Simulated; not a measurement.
# The crystal structure of ZnI₂O₆

ZnI₂O₆ in the monoclinic space group P2₁, with a = 5.445 Å, b = 4.820 Å, c = 9.355 Å and β = 90.5°. This is the relaxed structure, by PBEsol with D3(BJ) dispersion.

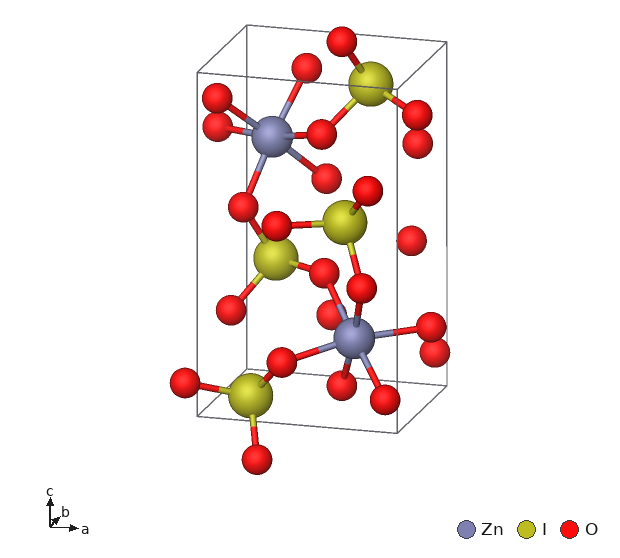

Thin lines mark the conventional cell. Atoms beyond the cell are drawn where they complete the neighbours of those inside.

**By how many O atoms is Zn surrounded, and in which shape?** Six O, at the corners of a distorted octahedron, 2.03–2.14 Å away.

**How many O atoms surround each I, and how far away?** Three O, 1.84–1.85 Å away.

**And seen from O: to which atoms is it bound?** To one I and one Zn.

Measured cost: 37 s on 1 × NVIDIA GB200 (shared by up to 2 runs) with 16 threads of Arm Neoverse V2, shared host (cell relaxation, PBEsol+D3(BJ), ZnI2O6, 18 atoms, k-mesh 4×4×4, cutoff 420 eV).
